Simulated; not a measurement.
# SiO2 (P3_221): the host for defect calculations

Aim: the runs on the perfect crystal SiO2 (P3_221) that a defect calculation needs first.

Program: an electronic-structure code. Level of theory: plane-wave PAW DFT, PBEsol; relaxation of the defect-free supercell in its symmetry; PAW set soft_1, in the first sound run; inputs show where later runs differ. Results are calculated unless marked as measured.

## (1) Starting point

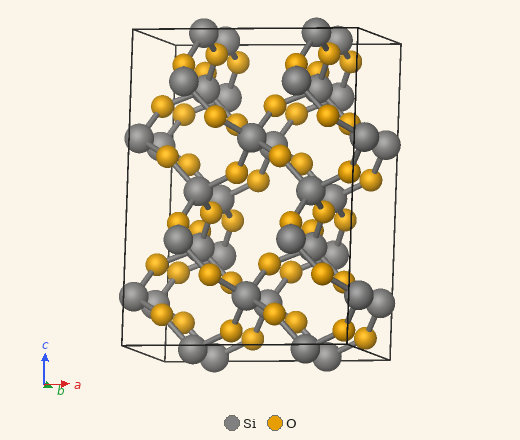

The starting structure, seen slightly off an axis (silicon grey, oxygen orange). Some periodic images of atoms are drawn too.

The cell holds 72 atoms: 24 Si and 48 O. Cell: a = 9.896 Å, b = 9.896 Å, c = 10.882 Å, α = 90.0°, β = 90.0°, γ = 120.0°.

## (2) Defect free supercell relaxed in its symmetry

This cell, the one that will hold the defects, is built from the relaxed host. Its coarser k-points can move the atoms a little, so it is relaxed from the symmetric sites, as the reference for the test of stability.

The input, pristine.symmetric/input.yaml:

```yaml
crystal:
  lattice:
    - [9.8964740142, 0.0, 0.0]
    - [-4.9482370071, 8.5705979042, 0.0]
    - [0.0, 0.0, 10.882482169]
  atoms:
    - { symbol: Si, position: [0.0, 0.2351313908, 0.1666666666] }
    - { symbol: Si, position: [0.2648686092, 0.2648686092, 0.0] }
    - { symbol: Si, position: [0.2351313908, 0.0, 0.3333333334] }
    - { symbol: O, position: [0.0726788064, 0.3664325837, 0.2739904843] }
    - { symbol: O, position: [0.2937537774, 0.4273211936, 0.440657151] }
    - { symbol: O, position: [0.1335674163, 0.2062462226, 0.1073238176] }
    - { symbol: O, position: [0.2062462226, 0.1335674163, 0.3926761824] }
    - { symbol: O, position: [0.4273211936, 0.2937537774, 0.059342849] }
    - { symbol: O, position: [0.3664325837, 0.0726788064, 0.2260095157] }
    - { symbol: Si, position: [0.0, 0.2351313908, 0.6666666666] }
    - { symbol: Si, position: [0.2648686092, 0.2648686092, 0.5] }
    - { symbol: Si, position: [0.2351313908, 0.0, 0.8333333333] }
    - { symbol: O, position: [0.0726788064, 0.3664325837, 0.7739904843] }
    - { symbol: O, position: [0.2937537774, 0.4273211936, 0.940657151] }
    - { symbol: O, position: [0.1335674163, 0.2062462226, 0.6073238176] }
    - { symbol: O, position: [0.2062462226, 0.1335674163, 0.8926761824] }
    - { symbol: O, position: [0.4273211936, 0.2937537774, 0.559342849] }
    - { symbol: O, position: [0.3664325837, 0.0726788064, 0.7260095157] }
    - { symbol: Si, position: [0.0, 0.7351313908, 0.1666666666] }
    - { symbol: Si, position: [0.2648686092, 0.7648686092, 0.0] }
    - { symbol: Si, position: [0.2351313908, 0.5, 0.3333333334] }
    - { symbol: O, position: [0.0726788064, 0.8664325837, 0.2739904843] }
    - { symbol: O, position: [0.2937537774, 0.9273211936, 0.440657151] }
    - { symbol: O, position: [0.1335674163, 0.7062462226, 0.1073238176] }
    - { symbol: O, position: [0.2062462226, 0.6335674163, 0.3926761824] }
    - { symbol: O, position: [0.4273211936, 0.7937537774, 0.059342849] }
    - { symbol: O, position: [0.3664325837, 0.5726788064, 0.2260095157] }
    - { symbol: Si, position: [0.0, 0.7351313908, 0.6666666666] }
    - { symbol: Si, position: [0.2648686092, 0.7648686092, 0.5] }
    - { symbol: Si, position: [0.2351313908, 0.5, 0.8333333333] }
    - { symbol: O, position: [0.0726788064, 0.8664325837, 0.7739904843] }
    - { symbol: O, position: [0.2937537774, 0.9273211936, 0.940657151] }
    - { symbol: O, position: [0.1335674163, 0.7062462226, 0.6073238176] }
    - { symbol: O, position: [0.2062462226, 0.6335674163, 0.8926761824] }
    - { symbol: O, position: [0.4273211936, 0.7937537774, 0.559342849] }
    - { symbol: O, position: [0.3664325837, 0.5726788064, 0.7260095157] }
    - { symbol: Si, position: [0.5, 0.2351313908, 0.1666666666] }
    - { symbol: Si, position: [0.7648686092, 0.2648686092, 0.0] }
    - { symbol: Si, position: [0.7351313908, 0.0, 0.3333333334] }
    - { symbol: O, position: [0.5726788064, 0.3664325837, 0.2739904843] }
    - { symbol: O, position: [0.7937537774, 0.4273211936, 0.440657151] }
    - { symbol: O, position: [0.6335674163, 0.2062462226, 0.1073238176] }
    - { symbol: O, position: [0.7062462226, 0.1335674163, 0.3926761824] }
    - { symbol: O, position: [0.9273211936, 0.2937537774, 0.059342849] }
    - { symbol: O, position: [0.8664325837, 0.0726788064, 0.2260095157] }
    - { symbol: Si, position: [0.5, 0.2351313908, 0.6666666666] }
    - { symbol: Si, position: [0.7648686092, 0.2648686092, 0.5] }
    - { symbol: Si, position: [0.7351313908, 0.0, 0.8333333333] }
    - { symbol: O, position: [0.5726788064, 0.3664325837, 0.7739904843] }
    - { symbol: O, position: [0.7937537774, 0.4273211936, 0.940657151] }
    - { symbol: O, position: [0.6335674163, 0.2062462226, 0.6073238176] }
    - { symbol: O, position: [0.7062462226, 0.1335674163, 0.8926761824] }
    - { symbol: O, position: [0.9273211936, 0.2937537774, 0.559342849] }
    - { symbol: O, position: [0.8664325837, 0.0726788064, 0.7260095157] }
    - { symbol: Si, position: [0.5, 0.7351313908, 0.1666666666] }
    - { symbol: Si, position: [0.7648686092, 0.7648686092, 0.0] }
    - { symbol: Si, position: [0.7351313908, 0.5, 0.3333333334] }
    - { symbol: O, position: [0.5726788064, 0.8664325837, 0.2739904843] }
    - { symbol: O, position: [0.7937537774, 0.9273211936, 0.440657151] }
    - { symbol: O, position: [0.6335674163, 0.7062462226, 0.1073238176] }
    - { symbol: O, position: [0.7062462226, 0.6335674163, 0.3926761824] }
    - { symbol: O, position: [0.9273211936, 0.7937537774, 0.059342849] }
    - { symbol: O, position: [0.8664325837, 0.5726788064, 0.2260095157] }
    - { symbol: Si, position: [0.5, 0.7351313908, 0.6666666666] }
    - { symbol: Si, position: [0.7648686092, 0.7648686092, 0.5] }
    - { symbol: Si, position: [0.7351313908, 0.5, 0.8333333333] }
    - { symbol: O, position: [0.5726788064, 0.8664325837, 0.7739904843] }
    - { symbol: O, position: [0.7937537774, 0.9273211936, 0.940657151] }
    - { symbol: O, position: [0.6335674163, 0.7062462226, 0.6073238176] }
    - { symbol: O, position: [0.7062462226, 0.6335674163, 0.8926761824] }
    - { symbol: O, position: [0.9273211936, 0.7937537774, 0.559342849] }
    - { symbol: O, position: [0.8664325837, 0.5726788064, 0.7260095157] }
basis:
  ecutwfc: 420
  xc_grid: 2
hamiltonian:
  xc: pbesol
  pseudopotentials: { kind: paw, paw: { folder: soft_1 }, xc_functional: pbe }
kpoints:
  mp_grid: { grid: [1, 1, 1] }
scf:
  occupations: { method: fermi_dirac, width: 0.01 }
  max_iter: 100
  lower_state_search: "off"
output:
  forces: true
relax:
  f_tol: 0.015
  max_steps: 60
  escape_saddle: false
checkpoint:
  write: "../pristine.symmetric.run"
  compress: false
  write_wavefunctions: false
  write_every: 100000
```

Run with:

```
$ dft run input.yaml --threads 8 --pin off --max-ram 18841MiB --backend cpu --events-out ev --progress --plain --runs-dir out
```

Numbers of over 12 decimals in the logs are rounded to 6 here.

What it wrote:

```text
[... repeated set-up lines and file paths are left out, and long positions are rounded to six places ...]
Engine: dft, x86_64-unknown-linux-gnu
Pseudopotentials: kind: paw
Pseudopotential: Si, paw, valence charge 4, recommended cutoff 420 eV (normal), soft_1/Si.paw
Pseudopotential: O, paw, valence charge 6, recommended cutoff 420 eV (normal), soft_1/O.paw
Functional definition: PBEsol
  exchange = pbesol_x
  correlation = pbesol_c
Crystal: 72 atoms, lattice volume = 923.038 Å³
Basis set: ecut = 420 eV, 18049 PW (Γ), exchange–correlation on 144×144×150 points (8 copies of the dense FFT grid, shifted against one another)
Bands: 264, of which v1, the nominal top of the filled ones, is band 192 counted from 1 (191 counted from 0)
Symmetry: 48 space group operations
Space group: P3221 (ITA 154), of the structure as read, at distance tolerance 9.7e-5 Å
k-points: 1
Non-local potential: Si, projectors of the file, l = 0: 2, l = 1: 2, l = 2: 1
Non-local potential: O, projectors of the file, l = 0: 2, l = 1: 2, l = 2: 1
PAW form: soft (Blöchl's): semilocal exchange-correlation on the pseudo side does not see the compensation charge
PAW frozen core: Si, regenerated for the run's functional, and the local potential with it (the file was generated under x = pbe(κ = 0.804, μ = 0.219515), c = pbe(β = 0.066725))
PAW frozen core: O, regenerated for the run's functional, and the local potential with it (the file was generated under x = pbe(κ = 0.804, μ = 0.219515), c = pbe(β = 0.066725))
PAW one-centre angular grid: Si, 110 points (default); XC on 64 Gauss nodes
PAW one-centre angular grid: O, 110 points (default); XC on 64 Gauss nodes
Initial density: superposition of atomic densities (chi_scale 0.1, normalization cell, long waves kept (reshape's long-wave potential 0.01 eV rms))
Initial wavefunctions: pseudopotential atomic-orbital guess
Functional: x = pbesol(κ = 0.804, μ = 0.123457), c = pbesol(β = 0.046)
SCF iter   1: F=—  HF=-41953.546446 eV  |F-HF|=—  |Δ(HF+E_count)|=         —  Δρ=1.22e-1  dr2=1.24e2  ethr=3.10e-3  ⟨swp⟩=6.0  Hψ=1175  notcnv=0  defer=23
preconditioner: auto → Resta (q_TF=auto, 2.357 Å⁻¹)  ε∞=2.8  [insulator: Δε(μ)=7.020 eV  Ē_g=17.811 eV  σ=0.010 eV  W_gap=1.00  n_scr=212 (ndim 8)  ℏωp=24.0 eV  f_vac=0.005  D(μ)=0.00/eV (n_scr^D=0)  ε∞_Penn≈2.8]
SCF iter   2: F=—  HF=-41919.745548 eV  |F-HF|=—  |Δ(HF+E_count)|=    3.38e1  Δρ=4.25e-2  dr2=6.96e0  ethr=3.10e-3  ⟨swp⟩=4.0  Hψ=638  notcnv=0  defer=66
SCF iter   3: F=—  HF=-41918.950197 eV  |F-HF|=—  |Δ(HF+E_count)|=   7.95e-1  Δρ=2.06e-2  dr2=2.14e0  ethr=1.81e-3  ⟨swp⟩=2.0  Hψ=204  notcnv=0  defer=66
SCF iter   4: F=—  HF=-41918.930944 eV  |F-HF|=—  |Δ(HF+E_count)|=   1.93e-2  Δρ=1.58e-3  dr2=2.10e-2  ethr=5.57e-4  ⟨swp⟩=3.0  Hψ=390  notcnv=0  defer=66
SCF iter   5: F=—  HF=-41918.967523 eV  |F-HF|=—  |Δ(HF+E_count)|=   3.66e-2  Δρ=4.22e-4  dr2=1.60e-3  ethr=5.46e-6  ⟨swp⟩=3.0  Hψ=402  notcnv=0  defer=66
SCF iter   6: F=—  HF=-41918.967842 eV  |F-HF|=—  |Δ(HF+E_count)|=   3.18e-4  Δρ=7.47e-5  dr2=6.95e-5  ethr=4.15e-7  ⟨swp⟩=2.0  Hψ=414  notcnv=0  defer=66
SCF iter   7: F=—  HF=-41918.967996 eV  |F-HF|=—  |Δ(HF+E_count)|=   1.54e-4  Δρ=1.29e-5  dr2=1.20e-6  ethr=1.46e-9  ⟨swp⟩=5.0  Hψ=979  notcnv=0
SCF iter   8: F=-41918.967999 eV  HF=-41918.967999 eV  |F-HF|=9.70e-8  |Δ(HF+E_count)|=   3.58e-6  Δρ=2.87e-6  dr2=7.82e-8  ethr=3.13e-10  ⟨swp⟩=2.0  Hψ=679  notcnv=0
SCF 1 converged in 8 iterations: F = -41918.967999 eV  dr2 = 7.82e-8
  greatest PAW one-centre occupation: 0.859 electrons in one spin orbital (limit 2), on the O atom at site 67 (counted from 0), in its partial waves of l = 0
relax step   1: F+E_penalty+E_count = -41918.96799938 eV  Δ(F+E_penalty+E_count) = +0.000e0 eV  max|allowed force component| = 6.928e-3 eV/Å  Δτ_max = 0.0000 Å  (8 SCF iters, dr2 threshold 5.63e-6 eV, accepted)
Initial density: handed on by an earlier stage of this run
Initial wavefunctions: those handed on with the density
iter 1 solved again at ethr=2.10e-11 eV; its pass at ethr=3.10e-3 eV (dr2=8.05e-8 eV) is discarded
SCF iter   1: F=—  HF=-41918.968116 eV  |F-HF|=—  |Δ(HF+E_count)|=         —  Δρ=2.89e-6  dr2=7.93e-8  ethr=2.10e-11  ⟨swp⟩=1.0  Hψ=664  notcnv=0  defer=66
SCF iter   2: F=—  HF=-41918.967999 eV  |F-HF|=—  |Δ(HF+E_count)|=   1.17e-4  Δρ=1.52e-6  dr2=2.36e-8  ethr=2.06e-11  ⟨swp⟩=4.0  Hψ=772  notcnv=0
SCF iter   3: F=-41918.967999 eV  HF=-41918.967999 eV  |F-HF|=7.92e-9  |Δ(HF+E_count)|=   5.29e-8  Δρ=7.10e-7  dr2=4.59e-9  ethr=6.16e-12  ⟨swp⟩=2.0  Hψ=652  notcnv=0
SCF 2 converged in 3 iterations: F = -41918.967999 eV  dr2 = 4.59e-9
relax step   2: F+E_penalty+E_count = -41918.96799941 eV  Δ(F+E_penalty+E_count) = -3.101e-8 eV  max|allowed force component| = 6.909e-3 eV/Å  Δτ_max = 0.0000 Å  (3 SCF iters, accepted)
SCF converged after 3 iterations
Free energy (F): -41918.967999 eV
Harris-Foulkes:  -41918.967999 eV  (|F-HF|=7.92e-9)
Internal energy: -41918.967999 eV  (E = F + TS)
E sigma→0 (E₀):  -41918.967999 eV
Fermi energy:    5.096525 eV
--- Per-component energies (eV) ---
  E_band       = -1733.519838
  E_kinetic    = 9292.127114
  E_local      = -23496.961102  (includes V_loc(G=0)·N_el)
  E_nonlocal   = 3060.391833
  E_hartree    = 8565.067759
  E_xc         = -4759.121413
  E_vxc        = -5532.489776  (∫ρ·V_xc dr)
  E_paw        = -19535.630070  (= ΣΔE_a)
  E_vpaw       = -2186.758673  (= ΣTr[D̂ρ^β])
  E_aug_tail   = 0.040136  (compensation charges beyond the density's cutoff)
  E_ewald      = -15047.333533
  E_core_change = 2.451277  (= ΣΔE_core)
  E_smearing   = -0.000000  (= −TS)
  E_closure    = -0.000000  (closes the sum)
  Σ components = -41918.967999   (vs F -41918.967999, Δ=0.00e0)
--- Forces (eV/Å), atoms counted from 1 ---
  atom   1  Si    -0.00038498     0.00066681     0.00000000
  atom   2  Si    -0.00038498    -0.00066681    -0.00000000
  atom   3  Si     0.00076996    -0.00000000     0.00000000
  atom   4  O     -0.00513275     0.00492840    -0.00595556
  atom   5  O      0.00683449     0.00198089    -0.00595556
  atom   6  O     -0.00170174    -0.00690929    -0.00595556
  atom   7  O     -0.00513275    -0.00492840     0.00595556
  atom   8  O     -0.00170174     0.00690929     0.00595556
  atom   9  O      0.00683449    -0.00198089     0.00595556
  atom  10  Si    -0.00038498     0.00066681     0.00000000
  atom  11  Si    -0.00038498    -0.00066681     0.00000000
  atom  12  Si     0.00076996     0.00000000    -0.00000000
  atom  13  O     -0.00513275     0.00492840    -0.00595556
  atom  14  O      0.00683449     0.00198089    -0.00595556
  atom  15  O     -0.00170174    -0.00690929    -0.00595556
  atom  16  O     -0.00513275    -0.00492840     0.00595556
  atom  17  O     -0.00170174     0.00690929     0.00595556
  atom  18  O      0.00683449    -0.00198089     0.00595556
  atom  19  Si    -0.00038498     0.00066681    -0.00000000
  atom  20  Si    -0.00038498    -0.00066681     0.00000000
  atom  21  Si     0.00076996     0.00000000     0.00000000
  atom  22  O     -0.00513275     0.00492840    -0.00595556
  atom  23  O      0.00683449     0.00198089    -0.00595556
  atom  24  O     -0.00170174    -0.00690929    -0.00595556
  atom  25  O     -0.00513275    -0.00492840     0.00595556
  atom  26  O     -0.00170174     0.00690929     0.00595556
  atom  27  O      0.00683449    -0.00198089     0.00595556
  atom  28  Si    -0.00038498     0.00066681    -0.00000000
  atom  29  Si    -0.00038498    -0.00066681    -0.00000000
  atom  30  Si     0.00076996     0.00000000     0.00000000
  atom  31  O     -0.00513275     0.00492840    -0.00595556
  atom  32  O      0.00683449     0.00198089    -0.00595556
  atom  33  O     -0.00170174    -0.00690929    -0.00595556
  atom  34  O     -0.00513275    -0.00492840     0.00595556
  atom  35  O     -0.00170174     0.00690929     0.00595556
  atom  36  O      0.00683449    -0.00198089     0.00595556
  atom  37  Si    -0.00038498     0.00066681    -0.00000000
  atom  38  Si    -0.00038498    -0.00066681    -0.00000000
  atom  39  Si     0.00076996    -0.00000000    -0.00000000
  atom  40  O     -0.00513275     0.00492840    -0.00595556
[...]
atom  61  O     -0.00513275    -0.00492840     0.00595556
  atom  62  O     -0.00170174     0.00690929     0.00595556
  atom  63  O      0.00683449    -0.00198089     0.00595556
  atom  64  Si    -0.00038498     0.00066681    -0.00000000
  atom  65  Si    -0.00038498    -0.00066681    -0.00000000
  atom  66  Si     0.00076996    -0.00000000    -0.00000000
  atom  67  O     -0.00513275     0.00492840    -0.00595556
  atom  68  O      0.00683449     0.00198089    -0.00595556
  atom  69  O     -0.00170174    -0.00690929    -0.00595556
  atom  70  O     -0.00513275    -0.00492840     0.00595556
  atom  71  O     -0.00170174     0.00690929     0.00595556
  atom  72  O      0.00683449    -0.00198089     0.00595556
  max |Σ_I F_I| component: 6.68e-17 eV/Å
--- Relaxed structure (2 steps of the walk, 2 accepted, 0 SCFs on fresh bases) ---
  F+E_penalty+E_count = -41918.96799941 eV   max|allowed force component| = 6.909e-3 eV/Å
  atoms:
    - { symbol: Si, position: [-1.3877787807814457e-17, 0.2351313908, 0.166667] }
    - { symbol: Si, position: [0.2648686092, 0.2648686092, -6.823245672202368e-17] }
    - { symbol: Si, position: [0.235131, 0.0, 0.333333] }
    - { symbol: O, position: [0.072679, 0.366433, 0.273990] }
    - { symbol: O, position: [0.293754, 0.427321, 0.440657] }
    - { symbol: O, position: [0.133567, 0.206246, 0.107324] }
    - { symbol: O, position: [0.206246, 0.133567, 0.392676] }
    - { symbol: O, position: [0.427321, 0.293754, 0.059343] }
    - { symbol: O, position: [0.366433, 0.072679, 0.226010] }
    - { symbol: Si, position: [-1.3877787807814457e-17, 0.2351313908, 0.666667] }
    - { symbol: Si, position: [0.2648686092, 0.2648686092, 0.500000] }
    - { symbol: Si, position: [0.235131, 0.0, 0.833333] }
    - { symbol: O, position: [0.072679, 0.366433, 0.773990] }
    - { symbol: O, position: [0.293754, 0.427321, 0.940657] }
    - { symbol: O, position: [0.133567, 0.206246, 0.607324] }
    - { symbol: O, position: [0.206246, 0.133567, 0.892676] }
    - { symbol: O, position: [0.427321, 0.293754, 0.559343] }
    - { symbol: O, position: [0.366433, 0.072679, 0.726010] }
    - { symbol: Si, position: [5.551115123125783e-17, 0.735131, 0.166667] }
    - { symbol: Si, position: [0.2648686092, 0.7648686092, -6.823245672202368e-17] }
    - { symbol: Si, position: [0.235131, 0.5, 0.333333] }
    - { symbol: O, position: [0.072679, 0.866433, 0.273990] }
    - { symbol: O, position: [0.293754, 0.927321, 0.440657] }
    - { symbol: O, position: [0.133567, 0.706246, 0.107324] }
    - { symbol: O, position: [0.206246, 0.633567, 0.392676] }
    - { symbol: O, position: [0.427321, 0.793754, 0.059343] }
    - { symbol: O, position: [0.366433, 0.572679, 0.226010] }
    - { symbol: Si, position: [5.551115123125783e-17, 0.735131, 0.666667] }
    - { symbol: Si, position: [0.2648686092, 0.7648686092, 0.500000] }
    - { symbol: Si, position: [0.235131, 0.5, 0.833333] }
    - { symbol: O, position: [0.072679, 0.866433, 0.773990] }
    - { symbol: O, position: [0.293754, 0.927321, 0.940657] }
    - { symbol: O, position: [0.133567, 0.706246, 0.607324] }
    - { symbol: O, position: [0.206246, 0.633567, 0.892676] }
    - { symbol: O, position: [0.427321, 0.793754, 0.559343] }
    - { symbol: O, position: [0.366433, 0.572679, 0.726010] }
    - { symbol: Si, position: [0.500000, 0.2351313908, 0.166667] }
    - { symbol: Si, position: [0.764869, 0.2648686092, -6.823245672202368e-17] }
    - { symbol: Si, position: [0.7351313908, 0.0, 0.333333] }
    - { symbol: O, position: [0.572679, 0.366433, 0.273990] }
    - { symbol: O, position: [0.793754, 0.427321, 0.440657] }
    - { symbol: O, position: [0.633567, 0.206246, 0.107324] }
    - { symbol: O, position: [0.706246, 0.133567, 0.392676] }
    - { symbol: O, position: [0.927321, 0.293754, 0.059343] }
    - { symbol: O, position: [0.866433, 0.072679, 0.226010] }
    - { symbol: Si, position: [0.500000, 0.2351313908, 0.666667] }
    - { symbol: Si, position: [0.764869, 0.2648686092, 0.500000] }
    - { symbol: Si, position: [0.7351313908, 0.0, 0.833333] }
    - { symbol: O, position: [0.572679, 0.366433, 0.773990] }
    - { symbol: O, position: [0.793754, 0.427321, 0.940657] }
    - { symbol: O, position: [0.633567, 0.206246, 0.607324] }
    - { symbol: O, position: [0.706246, 0.133567, 0.892676] }
    - { symbol: O, position: [0.927321, 0.293754, 0.559343] }
    - { symbol: O, position: [0.866433, 0.072679, 0.726010] }
    - { symbol: Si, position: [0.5, 0.735131, 0.166667] }
    - { symbol: Si, position: [0.7648686092, 0.7648686092, -6.823245672202368e-17] }
    - { symbol: Si, position: [0.735131, 0.5, 0.333333] }
    - { symbol: O, position: [0.572679, 0.866433, 0.273990] }
    - { symbol: O, position: [0.793754, 0.927321, 0.440657] }
    - { symbol: O, position: [0.633567, 0.706246, 0.107324] }
    - { symbol: O, position: [0.706246, 0.633567, 0.392676] }
    - { symbol: O, position: [0.927321, 0.793754, 0.059343] }
    - { symbol: O, position: [0.866433, 0.572679, 0.226010] }
    - { symbol: Si, position: [0.5, 0.735131, 0.666667] }
    - { symbol: Si, position: [0.7648686092, 0.7648686092, 0.500000] }
    - { symbol: Si, position: [0.735131, 0.5, 0.833333] }
    - { symbol: O, position: [0.572679, 0.866433, 0.773990] }
    - { symbol: O, position: [0.793754, 0.927321, 0.940657] }
    - { symbol: O, position: [0.633567, 0.706246, 0.607324] }
    - { symbol: O, position: [0.706246, 0.633567, 0.892676] }
    - { symbol: O, position: [0.927321, 0.793754, 0.559343] }
    - { symbol: O, position: [0.866433, 0.572679, 0.726010] }
```

Elapsed: 3.5 s, on 8 threads of Intel Xeon 6975P-C (Granite Rapids), shared host; peak memory 1.1 GiB.

No atom moved by 0.005 Å in the relaxation.

(Part 1 of 3 ends here.)

[Logs are printed without paths, hosts, clocks, repeated set-up lines and the standing remarks that a program may print on its own settings, such as how far it seeks lower states.]

[Hosts, paths, dates, database ids (printed as entryN), source tags and the programs' standing remarks are cut or masked in the printed files.]

[Runs of the host that timed out are not shown.]

[For some hosts the program warned that the k-mesh of the response run may be too coarse for force constants and the static dielectric constant; such warnings are not always shown.]
